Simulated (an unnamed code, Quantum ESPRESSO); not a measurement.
# K2Te (Fm-3m): third-order response, part 2 of 3

Which lines does K2Te (Fm-3m) show in Raman and infrared spectra?

Quantum ESPRESSO 8.0 development, patched; DFT LDA, scalar-relativistic, plane waves, PseudoDojo norm-conserving pseudopotentials.

So far. Step 2 (A first look): A gap of 2.0 eV opens on this mesh, so the crystal is taken as an insulator; the start stands at -1.2 GPa. Step 4 (Self-consistent run for the response): The cell stands at 0.001 GPa, close enough for phonons. The relaxed cell has a = 7.923 Å (conventional setting).

The database entry behind the starting cell differs from later determinations by our own check (0.1 to 0.3 % short, probably kX units), so it need not match the best structure at ambient conditions.

## 5. Linear response at Γ

At q = 0 one unit cell holds all displacements; symmetry groups them into irreducible representations that are solved one by one. The response to a field gives ε∞ and the Born charges, which polar modes need. Third-order response adds the Raman tensors.

ph.in reads:

```
phonons
&inputph
   prefix = 'x'
   outdir = './tmp'
   fildyn = 'g.dyn'
   tr2_ph = 1.0d-18
   epsil = .true.
   lraman = .true.
   elop = .true.
/
0.000000000000 0.000000000000 0.000000000000
```

Launch:

```console
$ OMP_NUM_THREADS=1 mpirun -n 4 ph.x -nk 4 -in ph.in > ph.out
```

The program printed:

```text
[banners, grids, parts of the stress and lines that vanish by symmetry left out]
[banner, memory and clock lines left out]
Program PHONON v.8.0dev

[...]
(   1q-points):
[...]
Exchange-correlation= PW
                           (   1   4   0   0   0   0   0)
[...]
kinetic-energy cut-off    =      82.0000  Ry
     charge density cut-off    =     328.0000  Ry
     convergence threshold     =      1.0E-18
[...]
Exchange-correlation= PW
                           (   1   4   0   0   0   0   0)
[...]
q = (   0.0000000   0.0000000   0.0000000 )
     49 Sym.Ops. (with q -> -q+G )
     G cutoff = 1862.4148  (  84283 G-vectors)     FFT grid: ( 64, 64, 64)
     number of k points=    16
[...]
Mode symmetry, O_h (m-3m)  point group:
[...]
Dielectric constant
[...]
End of electric fields calculation
          Dielectric constant in cartesian axis
          (       3.614794817      -0.000000000      -0.000000000 )
          (      -0.000000000       3.614794817       0.000000000 )
          (      -0.000000000       0.000000000       3.614794817 )
          Effective charges (d Force / dE) in cartesian axis without acoustic sum rule applied (asr)
           atom    1  K     Mean Z*:        0.92880
      Ex  (        0.92880        0.00000        0.00000 )
      Ey  (        0.00000        0.92880        0.00000 )
      Ez  (        0.00000       -0.00000        0.92880 )
           atom    2  K     Mean Z*:        0.92880
      Ex  (        0.92880        0.00000        0.00000 )
      Ey  (        0.00000        0.92880       -0.00000 )
      Ez  (        0.00000       -0.00000        0.92880 )
           atom    3  Te    Mean Z*:       -1.85878
      Ex  (       -1.85878        0.00000        0.00000 )
      Ey  (        0.00000       -1.85878        0.00000 )
      Ez  (        0.00000       -0.00000       -1.85878 )
          Effective charges Sum: Mean:       -0.00119
[...]
Effective charges (d Force / dE) in cartesian axis with asr applied:
           atom    1  K     Mean Z*:        0.92919
[...]
atom    2  K     Mean Z*:        0.92919
[...]
atom    3  Te    Mean Z*:       -1.85838
[...]
Dielectric constant from finite-differences
          (       3.614901606      -0.000000000       0.000000000 )
          (       0.000000000       3.614901606      -0.000000000 )
          (       0.000000000      -0.000000000       3.614901606 )
[...]
(      -0.000000000       0.000000000      -0.000000000 )
          (      -0.000000000       0.000000000      -0.000000000 )
          (       0.000000000       0.000000000      -0.000000000 )
          (       0.000000000       0.000000000      -0.000000000 )
          (       0.000000000       0.000000000       0.000000000 )
          (      -0.000000000       0.000000000      -0.000000000 )
          (       0.000000000       0.000000000      -0.000000000 )
          (       0.000000000      -0.000000000       0.000000000 )
[...]
(       0.000000000      -0.000000000       0.000000000 )
          (       0.000000000       0.000000000      -0.000000000 )
          (       0.000000000       0.000000000       0.000000000 )
          (       0.000000000       0.000000000       0.000000000 )
          (      -0.000000000      -0.000000000      -0.000000000 )
[...]
Representation #   1 modes #   1   2   3
[...]
End of self-consistent calculation
     Convergence has been achieved
     Representation #   2 modes #   4   5   6
[...]
End of self-consistent calculation
     Convergence has been achieved
     Representation #   3 modes #   7   8   9
[...]
End of self-consistent calculation
     Convergence has been achieved
[...]
Dielectric constant in cartesian axis
          (       3.614794817      -0.000000000      -0.000000000 )
          (      -0.000000000       3.614794817       0.000000000 )
          (      -0.000000000       0.000000000       3.614794817 )
          Effective charges (d Force / dE) in cartesian axis without acoustic sum rule applied (asr)
           atom    1  K     Mean Z*:        0.92880
      Ex  (        0.92880        0.00000        0.00000 )
      Ey  (        0.00000        0.92880        0.00000 )
      Ez  (        0.00000       -0.00000        0.92880 )
           atom    2  K     Mean Z*:        0.92880
      Ex  (        0.92880        0.00000        0.00000 )
      Ey  (        0.00000        0.92880       -0.00000 )
      Ez  (        0.00000       -0.00000        0.92880 )
           atom    3  Te    Mean Z*:       -1.85878
      Ex  (       -1.85878        0.00000        0.00000 )
      Ey  (        0.00000       -1.85878        0.00000 )
      Ez  (        0.00000       -0.00000       -1.85878 )
          Effective charges Sum: Mean:       -0.00119
[...]
Effective charges (d Force / dE) in cartesian axis with asr applied:
           atom    1  K     Mean Z*:        0.92919
[...]
atom    2  K     Mean Z*:        0.92919
[...]
atom    3  Te    Mean Z*:       -1.85838
[...]
q = (    0.000000000   0.000000000   0.000000000 )
[...]
freq (    1) =       0.082655 [THz] =       2.757072 [cm-1]
     freq (    2) =       0.082655 [THz] =       2.757072 [cm-1]
     freq (    3) =       0.082655 [THz] =       2.757072 [cm-1]
     freq (    4) =       3.441537 [THz] =     114.797307 [cm-1]
     freq (    5) =       3.441537 [THz] =     114.797307 [cm-1]
     freq (    6) =       3.441537 [THz] =     114.797307 [cm-1]
     freq (    7) =       3.525646 [THz] =     117.602906 [cm-1]
     freq (    8) =       3.525646 [THz] =     117.602906 [cm-1]
     freq (    9) =       3.525646 [THz] =     117.602906 [cm-1]
[...]
Mode symmetry, O_h (m-3m)  point group:
     freq (   1-   3) =          2.8  [cm-1]   --> T_1u G_15  G_4- I
     freq (   4-   6) =        114.8  [cm-1]   --> T_1u G_15  G_4- I
     freq (   7-   9) =        117.6  [cm-1]   --> T_2g G_25' G_5+ R
```

This step gave:

| Quantity | Value |
| --- | --- |
| miss of the charge sum rule | 0.001180 e |
| largest acoustic frequency at the zone centre before the sum rule | 2.76 cm⁻¹ |
| highest optical zone-centre mode (no LO-TO term) | 117.6 cm⁻¹ |
| lowest optical zone-centre mode | 114.8 cm⁻¹ |
| mean high-frequency dielectric constant | 3.615 |
| largest Born charge in size (third of the trace) | 1.859 e |

Born charge (rows field, columns displacement), before the sum rule (e), principal values of the symmetric part by kind of site:

```csv
atom,atoms with these values,low,middle,high,mean
K1,2,0.93,0.93,0.93,0.93
Te3,1,-1.86,-1.86,-1.86,-1.86
```

In full for K1:

```
0.93 0.00 0.00
0.00 0.93 0.00
0.00 0.00 0.93
```

High-frequency dielectric tensor:

```
3.61 0.00 0.00
0.00 3.61 0.00
0.00 0.00 3.61
```

The acoustic modes at Γ come out as far as 2.8 cm⁻¹ from zero, where they should vanish, a small numerical error; the Born charges miss their sum rule by 0.0012 e, which is good.

## 6. Modes with the sum rule

A rigid shift of the crystal must cost nothing, but grids and finite bases break this; the acoustic sum rule is imposed before the matrix is diagonalised again. With Born charges the intensities follow, and the static dielectric tensor.

dynmat.in reads:

```
&input
   fildyn = 'g.dyn'
   asr = 'simple'
   fileig = 'dynmat.eig'
   lperm = .true.
/
```

Launch:

```console
$ dynmat.x -in dynmat.in > dynmat.out
```

The program printed:

```text
[banner, memory and clock lines left out]
Program DYNMAT v.8.0dev

     Reading Dynamical Matrix from file g.dyn
     ...Force constants read
     ...epsilon and Z* read
     ...Raman cross sections read
     A direction for q was not specified:TO-LO splitting will be absent

     Polarizability (A^3 units)
     multiply by 0.534303 for Clausius-Mossotti correction (not under assume_isolated = 'mt')
        25.871083   -0.000000   -0.000000
        -0.000000   25.871083    0.000000
        -0.000000    0.000000   25.871083

     IR activities are in (D/A)^2/amu units
     Raman activities are in A^4/amu units
     multiply Raman by 0.081498 for Clausius-Mossotti correction (not under assume_isolated = 'mt')

# mode   [cm-1]    [THz]      IR          Raman   depol.fact
    1     -0.00   -0.0000    0.0000         0.0000    0.2126
    2     -0.00   -0.0000    0.0000         0.0000    0.6720
    3      0.00    0.0000    0.0000         0.0000    0.1032
    4    114.78    3.4409    1.6434         0.0000    0.1679
    5    114.78    3.4409    1.6434         0.0000    0.6787
    6    114.78    3.4409    1.6434         0.0000    0.7209
    7    117.60    3.5257    0.0000         0.0056    0.7500
    8    117.60    3.5257    0.0000         0.0056    0.7500
    9    117.60    3.5257    0.0000         0.0056    0.7500

Electronic dielectric permittivity tensor (relative, adimensional)
         3.614795   -0.000000   -0.000000
        -0.000000    3.614795    0.000000
        -0.000000    0.000000    3.614795

 ... with zone-center polar mode contributions
         5.754690   -0.000000   -0.000000
        -0.000000    5.754690    0.000000
        -0.000000    0.000000    5.754690

)
 **************************************************************************
```

This step gave:

| Property | Result |
| --- | --- |
| mean static dielectric constant | 5.755 |

Unit eigenvectors of the mass-weighted matrix after the sum rule; no LO-TO term. The modes at Γ (shares of kinetic energy by element, %):

```csv
mode,frequency (cm⁻¹),K %,Te %
1,0.0,38,62
2,0.0,38,62
3,0.0,38,62
4,114.8,62,38
5,114.8,62,38
6,114.8,62,38
7,117.6,100,0
8,117.6,100,0
9,117.6,100,0
```

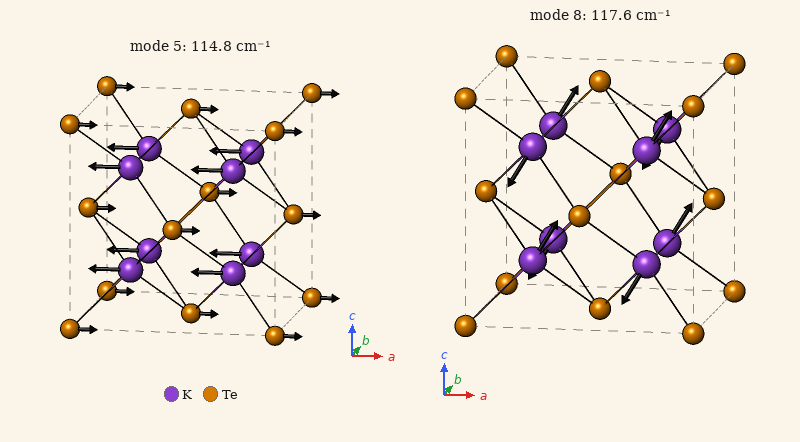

Displacement patterns of modes 5 and 8 at Γ; arrows are exaggerated. Some periodic images of atoms are drawn too.

Degenerate modes summed, no LO-TO term. Infrared lines, with heights relative to the strongest:

```csv
position (cm⁻¹),lines merged,"IR intensity, relative"
115,3,100
118,3,0.0
```

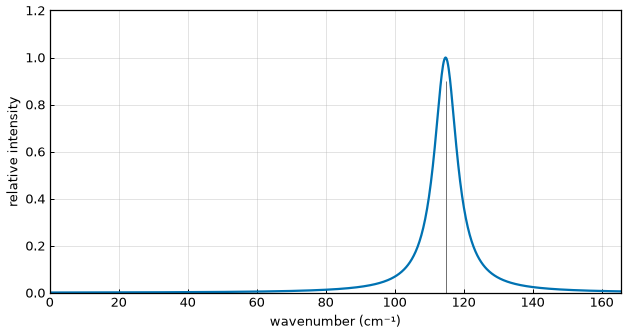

The infrared spectrum, broadened with Lorentzians of width 8 cm⁻¹; bars mark the lines.

Degenerate modes summed. Lines of the Raman spectrum (strongest = 100):

```csv
position (cm⁻¹),lines merged,"Raman activity, relative"
115,3,0.0
118,3,100
```

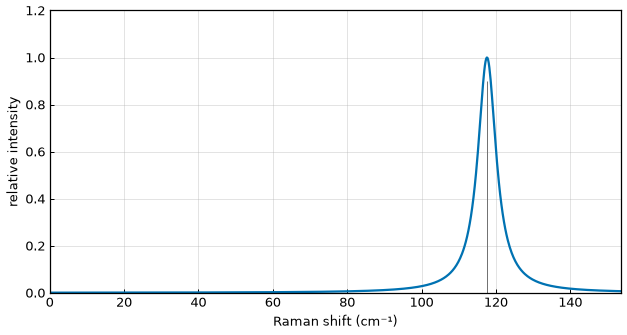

The Raman spectrum, broadened with Lorentzians of width 6 cm⁻¹; bars mark the lines.

Static dielectric tensor (ions relaxed, fixed cell):

```
5.75 0.00 0.00
0.00 5.75 0.00
0.00 0.00 5.75
```

The rule moves no optical mode by more than 0.1 cm⁻¹.

## 7. Sum rules set otherwise: a sum rule for molecules or wires on a crystal

This rule also removes rotations, which suits wires and not a crystal; it is tried to see the harm.

dynmat.in reads:

```
&input
   fildyn = 'g.dyn'
   asr = 'one-dim'
   fileig = 'dynmat.eig'
   lperm = .true.
/
```

Launch:

```console
$ dynmat.x -in dynmat.in > dynmat.out
```

The program printed:

```text
[banner, memory and clock lines left out]
Program DYNMAT v.8.0dev

     Reading Dynamical Matrix from file g.dyn
     ...Force constants read
     ...epsilon and Z* read
     ...Raman cross sections read
asr rotation axis in 1D system=    3
     For the rotational sum rules    2 atoms are taken in another cell, next to their neighbours
     Acoustic Sum Rule: || Z*(ASR) - Z*(orig)|| =    1.190375E-03
     Acoustic Sum Rule: ||dyn(ASR) - dyn(orig)||=    4.092782E-02
     Message from routine dynmat:
     WARNING: the charges keep any dipole. Ignore the strengths of the modes set to zero; with q typed a rigid rotation may get a frequency
     A direction for q was not specified:TO-LO splitting will be absent

     Polarizability (A^3 units)
     multiply by 0.534303 for Clausius-Mossotti correction (not under assume_isolated = 'mt')
        25.871083   -0.000000   -0.000000
        -0.000000   25.871083    0.000000
        -0.000000    0.000000   25.871083

     IR activities are in (D/A)^2/amu units
     Raman activities are in A^4/amu units
     multiply Raman by 0.081498 for Clausius-Mossotti correction (not under assume_isolated = 'mt')

# mode   [cm-1]    [THz]      IR          Raman   depol.fact
    1     -0.00   -0.0000    0.0000         0.0040    0.7500
    2     -0.00   -0.0000    0.0000         0.0000    0.7500
    3     -0.00   -0.0000    0.0000         0.0014    0.7500
    4      0.00    0.0000    0.0000         0.0002    0.7500
    5    114.84    3.4428    1.6434         0.0000    0.4947
    6    114.84    3.4428    1.6434         0.0000    0.7211
    7    114.84    3.4428    1.6434         0.0000    0.6017
    8    117.60    3.5256    0.0000         0.0056    0.7500
    9    117.60    3.5256    0.0000         0.0056    0.7500

Electronic dielectric permittivity tensor (relative, adimensional)
         3.614795   -0.000000   -0.000000
        -0.000000    3.614795    0.000000
        -0.000000    0.000000    3.614795

 ... with zone-center polar mode contributions
         5.752339   -0.000000    0.000000
        -0.000000    5.752339   -0.000000
         0.000000   -0.000000    5.752339
```

The program raised no error, yet the settings are not those of a careful run.

The fault: a sum rule for molecules or wires on a crystal; 1 optical mode is projected out to zero frequency, as if it were a rotation.

For a crystal the rule has to be 'simple' or 'crystal'.

Zone-centre frequencies as printed; negative means imaginary. Modes:

```csv
mode,frequency (cm⁻¹)
1,0
2,0
3,0
4,0
5,114.8
6,114.8
7,114.8
8,117.6
9,117.6
```

## 8. Modes along a direction of q (1 0 0)

A longitudinal polar mode sets up a macroscopic field that stiffens it; the term hangs on the direction from which q goes to zero.

dynmat.in reads:

```
&input
   fildyn = 'g.dyn'
   asr = 'simple'
   fileig = 'dynmat.eig'
   q(1) = 1.0
   q(2) = 0.0
   q(3) = 0.0
/
```

Launch:

```console
$ dynmat.x -in dynmat.in > dynmat.out
```

The program printed:

```text
[banner, memory and clock lines left out]
Program DYNMAT v.8.0dev

     Reading Dynamical Matrix from file g.dyn
     ...Force constants read
     ...epsilon and Z* read
     ...Raman cross sections read

     Polarizability (A^3 units)
     multiply by 0.534303 for Clausius-Mossotti correction (not under assume_isolated = 'mt')
        25.871083   -0.000000   -0.000000
        -0.000000   25.871083    0.000000
        -0.000000    0.000000   25.871083

     IR activities are in (D/A)^2/amu units
     Raman activities are in A^4/amu units
     multiply Raman by 0.081498 for Clausius-Mossotti correction (not under assume_isolated = 'mt')

# mode   [cm-1]    [THz]      IR          Raman   depol.fact
    1     -0.00   -0.0000    0.0000         0.0000    0.2333
    2     -0.00   -0.0000    0.0000         0.0000    0.3106
    3     -0.00   -0.0000    0.0000         0.0000    0.1289
    4    114.78    3.4409    1.6434         0.0000    0.1644
    5    114.78    3.4409    1.6434         0.0000    0.7210
    6    117.60    3.5257    0.0000         0.0056    0.7500
    7    117.60    3.5257    0.0000         0.0056    0.7500
    8    117.60    3.5257    0.0000         0.0056    0.7500
    9    144.82    4.3416    1.6434         0.0000    0.1961

[end of the log left out, with the tail of the file of modes that dynmat.x writes under the same name]
```

Numbers from this step:

| Item | Value |
| --- | --- |
| highest mode moved by the LO-TO term | 144.8 cm⁻¹ |

Zone-centre frequencies as printed; negative means imaginary. Modes:

```csv
mode,frequency (cm⁻¹)
1,0
2,0
3,0
4,114.8
5,114.8
6,117.6
7,117.6
8,117.6
9,144.8
```

The field moves one mode, from 115 to 145 cm⁻¹; the others stay.

(Continued in part 3 of 3.)

[Host names and launcher messages were left out of these logs when they were recorded.]

[Logs are printed without paths, hosts, clocks, repeated set-up lines and the standing remarks that a program may print on its own settings, such as how far it seeks lower states.]

[Hosts, paths, dates, database ids (printed as entryN), source tags and the programs' standing remarks are cut or masked in the printed files.]
